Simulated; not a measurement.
## Preparing ZnO (P6_3mc) as a host crystal

Aim: the runs on the perfect crystal ZnO (P6_3mc) that a defect calculation needs first.

Program: an electronic-structure code. Level of theory: plane-wave PAW DFT, r2SCAN; relaxation of the host's cell and atoms; PAW set soft_1, in the first sound run; inputs show where later runs differ. Results are calculated unless marked as measured.

## 1. The starting structure

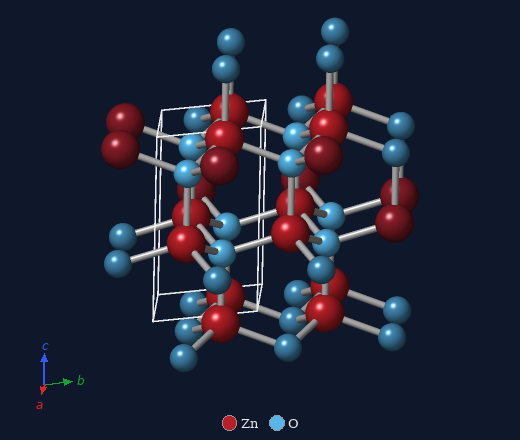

Start, viewed slightly off an axis; zinc red, oxygen blue. 2×2×1 cells are drawn. Some periodic images of atoms are drawn too.

## 2. Host cell relaxation

Lattice and positions are set free, within the symmetry that the program keeps.

cell/input.yaml reads:

```yaml
crystal:
  lattice:
    - [3.237351, 0.0, 0.0]
    - [-1.6186755, 2.8036282, 0.0]
    - [0.0, 0.0, 5.2220613]
  atoms:
    - { symbol: Zn, position: [0.66666667, 0.33333333, 0.5005917] }
    - { symbol: Zn, position: [0.33333333, 0.66666667, 0.0005917] }
    - { symbol: O, position: [0.66666667, 0.33333333, 0.8797183] }
    - { symbol: O, position: [0.33333333, 0.66666667, 0.3797183] }
basis:
  ecutwfc: 500
  xc_grid: 2
hamiltonian:
  xc: r2scan
  pseudopotentials: { kind: paw, paw: { folder: soft_1 } }
kpoints:
  mp_grid: { grid: [10, 10, 6] }
scf:
  occupations: { method: fixed }
  max_iter: 100
relax:
  f_tol: 0.005
  max_steps: 60
  cell: {}
output:
  forces: true
  stress: true
checkpoint:
  write: "../cell.run"
  compress: false
  write_wavefunctions: false
  write_every: 100000
```

Launch:

```sh
dft run input.yaml --threads 32 --pin off --max-ram 84787MiB --backend cuda --events-out ev --progress --plain --runs-dir out --max-vram 78GiB
```

Numbers of over 12 decimals in the logs are rounded to 6 here.

The program printed:

```text
[... repeated set-up lines and file paths are left out, and long positions are rounded to six places ...]
Engine: dft, aarch64-unknown-linux-gnu
Pseudopotentials: kind: paw
Pseudopotential: Zn, paw, valence charge 12, recommended cutoff 500 eV (meta_gga), soft_1/Zn.paw
Pseudopotential: O, paw, valence charge 6, recommended cutoff 500 eV (meta_gga), soft_1/O.paw
Functional definition: r2SCAN
  parameter k0 = 0.174
  parameter k1 = 0.065
  parameter a1 = 4.9479
  exchange = r2scan_x(k0 = k0, k1 = k1, a1 = a1)
  correlation = r2scan_c
[...]
Crystal: 4 atoms, lattice volume = 47.397 Å³
Basis set: ecut = 500 eV, 1177 PW (Γ), exchange–correlation on 48×48×80 points (8 copies of the dense FFT grid, shifted against one another)
Bands: 22, of which v1, the nominal top of the filled ones, is band 18 counted from 1 (17 counted from 0)
Symmetry: 12 space group operations
Space group: P63mc (ITA 186), of the structure as read, at distance tolerance 3.6e-5 Å
k-points: 56 of 600 (time reversal used)
Non-local potential: Zn, projectors of the file, l = 0: 2, l = 1: 2, l = 2: 3, l = 3: 1
Non-local potential: O, projectors of the file, l = 0: 2, l = 1: 2, l = 2: 1
PAW form: soft (Blöchl's): semilocal exchange-correlation on the pseudo side does not see the compensation charge
PAW frozen core: Zn, regenerated for the run's functional (the file was generated under x = pbe(κ = 0.804, μ = 0.219515), c = pbe(β = 0.066725))
PAW frozen core: O, regenerated for the run's functional (the file was generated under x = pbe(κ = 0.804, μ = 0.219515), c = pbe(β = 0.066725))
PAW one-centre angular grid: Zn, 590 points (default); XC on 160 Gauss nodes
PAW one-centre angular grid: O, 302 points (default); XC on 160 Gauss nodes
Initial density: superposition of atomic densities (chi_scale 0.1, normalization cell, long waves kept (reshape's long-wave potential 0.00 eV rms))
Initial wavefunctions: pseudopotential atomic-orbital guess
[...]
Functional: x = r2scan, c = r2scan; τ floored in thin density (d = 2e-4 eV/Å³)
SCF iter   1: F=—  HF=-7790.854318 eV  |Δ(HF+E_count)|=         —  Δρ=1.24e-1  dr2=3.83e0  dr2_τ=8.62e-2  Hψ=5795
preconditioner: auto → Resta (q_TF=auto, 2.606 Å⁻¹)  ε∞=5.7  [insulator: Δε(μ)=1.673 eV  Ē_g=14.865 eV  n_scr=22 (ndim 8)  ℏωp=32.4 eV  f_vac=0.000  ε∞_Penn≈5.7]
SCF iter   2: F=—  HF=-7789.894420 eV  |Δ(HF+E_count)|=   9.60e-1  Δρ=3.01e-2  dr2=3.59e-1  dr2_τ=1.73e-2  Hψ=2858
[...]
SCF iter   9: F=-7789.864603 eV  HF=-7789.864603 eV  |Δ(HF+E_count)|=   1.92e-7  Δρ=7.76e-6  dr2=2.11e-8  dr2_τ=1.17e-9  Hψ=5592
SCF 1 converged in 9 iterations: F = -7789.864603 eV  dr2 = 2.11e-8
  greatest PAW one-centre occupation: 0.987 electrons in one spin orbital (limit 2), on the Zn atom at site 1 (counted from 0), in its partial waves of l = 2
relax step   1: F+E_penalty+E_count = -7789.86460267 eV  Δ(F+E_penalty+E_count) = +0.000e0 eV  max|allowed force component| = 6.085e-3 eV/Å  Δτ_max = 0.0000 Å  P = -0.498 GPa  Ω = 47.397 Å³  (9 SCF iters, dr2 threshold 1.00e-7 eV, accepted)
[... the SCF cycles and remarks between the steps are left out from here to the last step ...]
relax step   2: F+E_penalty+E_count = -7789.86489065 eV  Δ(F+E_penalty+E_count) = -2.880e-4 eV  max|allowed force component| = 6.223e-3 eV/Å  Δτ_max = 0.0004 Å  P = -0.235 GPa  Ω = 47.313 Å³  energy of the carried Pulay correction = +8.119e-5 eV  (4 SCF iters, dr2 threshold 4.00e-7 eV, accepted)
relax step   3: F+E_penalty+E_count = -7789.86502876 eV  Δ(F+E_penalty+E_count) = -1.381e-4 eV  max|allowed force component| = 4.030e-3 eV/Å  Δτ_max = 0.0005 Å  P = +0.006 GPa  Ω = 47.236 Å³  energy of the carried Pulay correction = +1.552e-4 eV  (5 SCF iters, dr2 threshold 1.38e-7 eV, accepted)
[...]
iter 1 solved again at ethr=1.13e-7 eV; its pass at ethr=3.10e-3 eV (dr2=4.05e-5 eV) is discarded
SCF iter   1: F=—  HF=-7789.864732 eV  |Δ(HF+E_count)|=         —  Δρ=2.14e-5  dr2=8.55e-8  dr2_τ=2.85e-8  Hψ=9381
[...]
SCF iter   2: F=—  HF=-7789.864841 eV  |Δ(HF+E_count)|=   1.08e-4  Δρ=1.48e-5  dr2=3.94e-8  dr2_τ=2.81e-9  Hψ=2292
SCF iter   3: F=—  HF=-7789.864841 eV  |Δ(HF+E_count)|=   1.30e-9  Δρ=2.55e-6  dr2=1.34e-9  dr2_τ=4.12e-10  Hψ=1977
SCF iter   4: F=—  HF=-7789.864841 eV  |Δ(HF+E_count)|=   2.51e-9  Δρ=1.02e-6  dr2=3.87e-10  dr2_τ=4.37e-11  Hψ=2128
SCF iter   5: F=—  HF=-7789.864841 eV  |Δ(HF+E_count)|=  2.02e-10  Δρ=6.17e-7  dr2=1.36e-10  dr2_τ=5.83e-12  Hψ=2127
SCF iter   6: F=-7789.864841 eV  HF=-7789.864841 eV  |Δ(HF+E_count)|=  1.29e-10  Δρ=1.91e-7  dr2=1.95e-11  dr2_τ=6.31e-13  Hψ=7044
SCF 4 converged in 6 iterations: F = -7789.864841 eV  dr2 = 1.95e-11
relax step   4: F+E_penalty+E_count = -7789.86484074 eV  Δ(F+E_penalty+E_count) = +1.880e-4 eV  max|allowed force component| = 4.052e-3 eV/Å  Δτ_max = 0.0000 Å  P = +0.006 GPa  Ω = 47.236 Å³  stress off target by 2.33e-2 GPa  SCF on the basis re-selected at this cell (its energy is not comparable with the rows above)  (6 SCF iters)
basis re-selected at this cell: Δ(F+E_penalty+E_count) = +1.880e-4 eV, ΔP = -0.000 GPa vs the last step (what re-selecting the basis moved, of the pressure what is left beyond the Pulay correction that the steps carried, after the strain that the cell walked [...]
SCF converged after 6 iterations
Free energy (F): -7789.864841 eV
Harris-Foulkes:  -7789.864841 eV  (|F-HF|=1.82e-12)
Internal energy: -7789.864841 eV  (E = F + TS)
E sigma→0 (E₀):  -7789.864841 eV
Fermi energy:    6.918175 eV
--- Per-component energies (eV) ---
  E_band       = 47.846821
  E_kinetic    = 629.975706
  E_local      = -4446.295322  (includes V_loc(G=0)·N_el)
  E_nonlocal   = 1767.647354
  E_hartree    = 1676.904727
  E_xc         = -280.241608
  E_vxc        = -304.725094  (∫ρ·V_xc dr)
  E_paw        = -4167.118773  (= ΣΔE_a)
  E_vpaw       = -970.513409  (= ΣTr[D̂ρ^β])
  E_aug_tail   = 0.000657  (compensation charges beyond the density's cutoff)
  E_vtau       = 17.947538  (kinetic-family band-sum trace: ∫τ·v_τ [+ j·A + Jᵃ·Aᵃ] dr)
  E_ewald      = -2970.308465
  E_core_change = -0.429116  (= ΣΔE_core)
  E_smearing   = -0.000000  (= −TS)
  E_closure    = -0.000000  (closes the sum)
  Σ components = -7789.864841   (vs F -7789.864841, Δ=0.00e0)
--- Forces (eV/Å), atoms counted from 1 ---
  atom   1  Zn     0.00000000     0.00000000    -0.00369246
  atom   2  Zn     0.00000000    -0.00000000    -0.00369246
  atom   3  O      0.00000000    -0.00000000     0.00441084
  atom   4  O     -0.00000000     0.00000000     0.00441084
  max |Σ_I F_I| component: 1.44e-3 eV/Å
--- Stress (GPa, compression-positive) ---
       -0.002171      -0.000000      -0.000000
        0.000000      -0.002171      -0.000000
       -0.000000      -0.000000       0.023265
  P = ⅓ Tr σ = 0.0063 GPa (0.063 kbar)
--- Band table (eV; the first three rows and the last of 56) ---
  k-point 0: bands = ["-12.2228", "-11.5049", "1.0669", "1.0669", "1.1205", "1.1882", "1.2735", "1.2735", "2.3282", "2.3282", "2.5355", [... rest cut ...]
  k-point 1: bands = ["-12.1770", "-11.5556", "1.0685", "1.0720", "1.0748", "1.0748", "1.2529", "1.2529", "2.3470", "2.3470", "2.5274", [... rest cut ...]
--- Relaxed structure (3 steps of the walk, 3 accepted, 1 SCFs on fresh bases) ---
  F+E_penalty+E_count = -7789.86484074 eV   max|allowed force component| = 4.052e-3 eV/Å   (the final SCF, on the basis selected at the relaxed cell)
  cell:  # Å, volume = 47.2360 Å³
    - [3.234895, 0.0, 0]
    - [-1.617448, 2.801502, 0]
    - [0.0, 0, 5.212208]
  atoms:
    - { symbol: Zn, position: [0.666667, 0.333333, 0.500418] }
    - { symbol: Zn, position: [0.333333, 0.666667, 0.000418] }
    - { symbol: O, position: [0.666667, 0.333333, 0.879892] }
    - { symbol: O, position: [0.333333, 0.666667, 0.379892] }
```

Run time: 2.2 s. Hardware: 1 × NVIDIA GB200 with 32 threads of Arm Neoverse V2, shared host; peak memory 1 GiB.

Relaxation path:

| step | energy less that of the first step (eV) | largest force component (eV/Å) | pressure (GPa) | volume (Å³) |
| --- | --- | --- | --- | --- |
| 1 | 0.0000 | 0.0061 | -0.50 | 47.40 |
| 2 | -0.0003 | 0.0062 | -0.23 | 47.31 |
| 3 | -0.0004 | 0.0040 | 0.01 | 47.24 |
| 4* | -0.0002 | 0.0041 | 0.01 | 47.24 |

Relaxation steps marked * repeat the geometry before them on a plane-wave basis chosen anew for their cell, so energy and pressure can jump there.

Forces are held to the 12 operations that the run works with; a distortion that breaks them can't arise in this run.

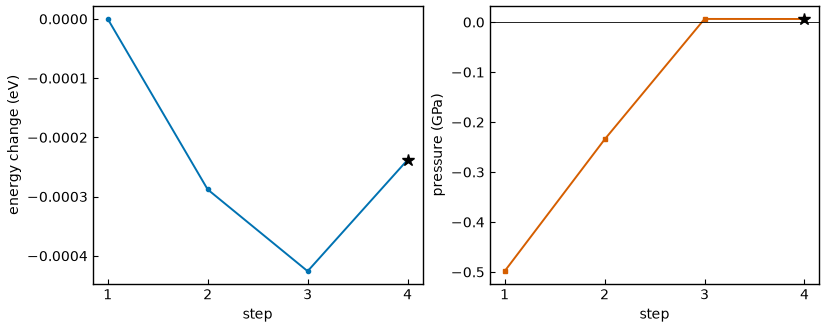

Energy and pressure along the relaxation. Stars mark steps on a basis chosen anew.

| conventional cell, symmetrised | before | after | change |
| --- | --- | --- | --- |
| a (Å) | 3.237 | 3.235 | -0.1 % |
| b (Å) | 3.237 | 3.235 | -0.1 % |
| c (Å) | 5.222 | 5.212 | -0.2 % |
| volume (Å³/atom) | 11.85 | 11.81 | -0.3 % |

Final coordinates:

```xyz
4
Lattice="3.2349 0.0000 0.0000 -1.6174 2.8015 0.0000 0.0000 0.0000 5.2122" Properties=species:S:1:pos:R:3 pbc="T T T"
Zn    1.6175    0.9338    2.6083
Zn    0.0000    1.8677    0.0022
O     1.6175    0.9338    4.5862
O     0.0000    1.8677    1.9801
```

This step gave:

```
pressure : 0.006307 GPa
```

## 3. Dielectric tensors of the host

The response to a uniform electric field gives the electronic dielectric tensor.

This step: plane-wave PAW DFPT, PBEsol; dielectric tensors, Born charges and zone-centre modes of the host; PAW set soft_1.

eps/input.yaml reads:

```yaml
crystal:
  lattice:
    - [3.2348953597, 0.0, 0.0]
    - [-1.6174476799, 2.8015015601, 0.0]
    - [0.0, 0.0, 5.2122082498]
  atoms:
    - { symbol: Zn, position: [0.6666666667, 0.3333333333, 0.5004175113] }
    - { symbol: Zn, position: [0.3333333333, 0.6666666667, 0.0004175113] }
    - { symbol: O, position: [0.6666666667, 0.3333333333, 0.8798924887] }
    - { symbol: O, position: [0.3333333333, 0.6666666667, 0.3798924887] }
basis:
  ecutwfc: 420
hamiltonian:
  xc: pbesol
  pseudopotentials: { kind: paw, paw: { folder: soft_1 }, xc_functional: pbe }
kpoints:
  mp_grid: { grid: [9, 9, 5] }
scf:
  occupations: { method: fixed }
  max_iter: 100
phonons:
  method: dfpt
  dielectric: true
  rigid_motions: translations
```

The program printed:

```text
[...]
Crystal: 4 atoms, lattice volume = 47.236 Å³
Basis set: ecut = 420 eV, 941 PW (Γ), exchange–correlation on 48×48×72 points (8 copies of the dense FFT grid, shifted against one another)
Bands: 22, of which v1, the nominal top of the filled ones, is band 18 counted from 1 (17 counted from 0)
Symmetry: 12 space group operations
k-points: 115 of 405 (irreducible under 2 space group operations, time reversal used)
[...]
SCF iter   1: F=—  HF=-7685.185201 eV  |Δ(HF+E_count)|=         —  Δρ=1.10e-1  dr2=3.03e0  Hψ=11917
[...]
SCF iter   2: F=—  HF=-7684.362580 eV  |Δ(HF+E_count)|=   8.23e-1  Δρ=2.22e-2  dr2=2.12e-1  Hψ=5756
[...]
SCF iter  11: F=-7684.261888 eV  HF=-7684.261888 eV  |Δ(HF+E_count)|=  2.80e-10  Δρ=2.58e-7  dr2=2.54e-11  Hψ=15663
SCF 1 converged in 11 iterations: F = -7684.261888 eV  dr2 = 2.54e-11
[...]
the response reads at least the filled bands of the reference SCF and the lowest empty band at each k-point, and that SCF's band table does not vouch for those bands. The notice of the band table in this run's record says why
[...]
NSCF: frozen V_eff on 1 k-points
[...]
NSCF: frozen V_eff on 36 k-points, pencils in batches of 32, up to order 88
[...]
DFPT response loops at q = (0, 0, 0) (fractional): preconditioner auto → Resta (q_TF=auto, 2.608 Å⁻¹)  ε∞=9.3 (no band partly filled); β = 1.00, the filter's whole step (`scf.mixing.beta` (0.50) is not read by the response loops at its default; [...]
[...]
DFPT response loops at Γ: preconditioner auto → Resta (q_TF=auto, 2.608 Å⁻¹)  ε∞=9.3 (no band partly filled); β = 1.00, the filter's whole step (`scf.mixing.beta` (0.50) is not read by the response loops at its default; [...]
── the response to a field inside a basis, on 14×14×8 k-points: an SCF that follows is theirs, and a resumed run solves both again ──
[...]
Bands: 19, of which v1, the nominal top of the filled ones, is band 18 counted from 1 (17 counted from 0)
k-points: 224
[...]
Eigensolver: Dense (224 Hₖ)
SCF iter   1: F=—  HF=-7684.261032 eV  |Δ(HF+E_count)|=         —  Δρ=4.01e-4  dr2=1.54e-5
[...]
SCF iter   5: F=-7684.261030 eV  HF=-7684.261030 eV  |Δ(HF+E_count)|=   9.60e-8  Δρ=1.30e-5  dr2=3.27e-8
SCF 1 converged in 5 iterations: F = -7684.261030 eV  dr2 = 3.27e-8
[...]
WARN: field response: ε∞ stands inside a basis, on 14×14×8 points; [...]
SCF converged after 11 iterations
Free energy (F): -7684.261888 eV
[...]
Internal energy: -7684.261888 eV  (E = F + TS)
E sigma→0 (E₀):  -7684.261888 eV
Fermi energy:    7.140223 eV
[...]
--- Band table (eV; the first three rows and the last of 115) ---
[...]
--- Phonons (Γ-DFPT): 4 representative perturbations + reference (Σ response iterations 24) ---
  k mesh reduced under 2 symmetry operations, with k and −k counted as one. Each operation leaves every solved perturbation unchanged. A smaller set is not considered because the run solves the response to a homogeneous field
  ASR residual: 2.055e-4 → 0.000e0 eV/Å²; symmetrization residual: 2.175e-9 eV/Å²
  ASR residual per site (eV/Å²): 8.71e-5 8.71e-5 2.05e-4 2.05e-4
  Γ frequencies (cm⁻¹): 0.00 0.00 0.00 88.84 88.84 250.56 366.77 387.32 387.32 419.01 419.01 528.47
  ε∞ (high-frequency dielectric tensor):
        5.303922     0.000000    -0.000000
        0.000000     5.303922     0.000000
       -0.000000     0.000000     5.342954
  ε⁰ (static dielectric tensor: ions relaxed, cell fixed):
       10.108048     0.000000    -0.000000
        0.000000    10.108048    -0.000000
       -0.000000    -0.000000    10.971661
  ε⁰ − ε∞ (ionic part):
        4.804126    -0.000000    -0.000000
       -0.000000     4.804126    -0.000000
       -0.000000    -0.000000     5.628707
  softest optical mode at Γ: 88.84 cm⁻¹; the repairs (sum rule, projections) moved no ω² at Γ by more than (1.87 cm⁻¹)²
  Born effective charges Z* (e; rows j = field, columns β = displacement):
    site 0:
         2.10864   -0.00000   -0.00000
         0.00000    2.10864    0.00000
        -0.00000    0.00000    2.16135
    site 1:
         2.10864   -0.00000   -0.00000
         0.00000    2.10864   -0.00000
        -0.00000   -0.00000    2.16135
    site 2:
        -2.10864    0.00000    0.00000
        -0.00000   -2.10864   -0.00000
         0.00000    0.00000   -2.16135
    site 3:
        -2.10864    0.00000    0.00000
        -0.00000   -2.10864   -0.00000
         0.00000   -0.00000   -2.16135
  Z* charge neutrality: 1.723e-3 e pre-enforcement
  solved inside a basis spanned on kpoints, on 14×14×8 k-points transformed towards the longest dipole: ε∞ is read to err by 1.7e-2, Z* by 1.3e-2 e (field_mesh: kpoints solves on kpoints); Z* is corrected for what the basis lacks
  optical modes at Γ without the LO–TO term, one row a degenerate level:
      ω (cm⁻¹)  modes    IR ((D/Å)²/amu)
         88.84      2             0.0000
        250.56      1             0.0000
        366.77      1            16.7694
        387.32      2            31.9230
        419.01      2             0.0000
        528.47      1             0.0000
  optical modes at Γ + LO–TO along q̂ = [1.0000, 0.0000, 0.0000]:
      ω (cm⁻¹)  modes    IR ((D/Å)²/amu)
         88.84      2             0.0000
        250.56      1             0.0000
        366.77      1            16.7694
        387.32      1            15.9615
        419.01      2             0.0000
        528.47      1             0.0000
        534.70      1            15.9615
  optical modes at Γ + LO–TO along q̂ = [0.0000, 1.0000, 0.0000]:
      ω (cm⁻¹)  modes    IR ((D/Å)²/amu)
         88.84      2             0.0000
        250.56      1             0.0000
        366.77      1            16.7694
        387.32      1            15.9615
        419.01      2             0.0000
        528.47      1             0.0000
        534.70      1            15.9615
  optical modes at Γ + LO–TO along q̂ = [0.0000, 0.0000, 1.0000]:
      ω (cm⁻¹)  modes    IR ((D/Å)²/amu)
         88.84      2             0.0000
        250.56      1             0.0000
        387.32      2            31.9230
        419.01      2             0.0000
        525.58      1            16.7694
        528.47      1             0.0000
```

Wall time 10 s (1 × NVIDIA GB200 with 32 threads); peak memory 2.3 GiB.

Electronic dielectric tensor:

```
5.30 0.00 0.00
0.00 5.30 0.00
0.00 0.00 5.34
```

Static dielectric tensor:

```
10.11  0.00  0.00
 0.00 10.11  0.00
 0.00  0.00 10.97
```

The principal values of the electronic dielectric tensor are 5.30, 5.30 and 5.34. The principal values of the static dielectric tensor are 10.11, 10.11 and 10.97.

(Continued in part 2 of 3.)

[Logs are printed without paths, hosts, clocks, repeated set-up lines and the standing remarks that a program may print on its own settings, such as how far it seeks lower states.]

[Hosts, paths, dates, database ids (printed as entryN), source tags and the programs' standing remarks are cut or masked in the printed files.]

[Runs of the host that timed out are not shown.]

[For some hosts the program warned that the k-mesh of the response run may be too coarse for force constants and the static dielectric constant; such warnings are not always shown.]
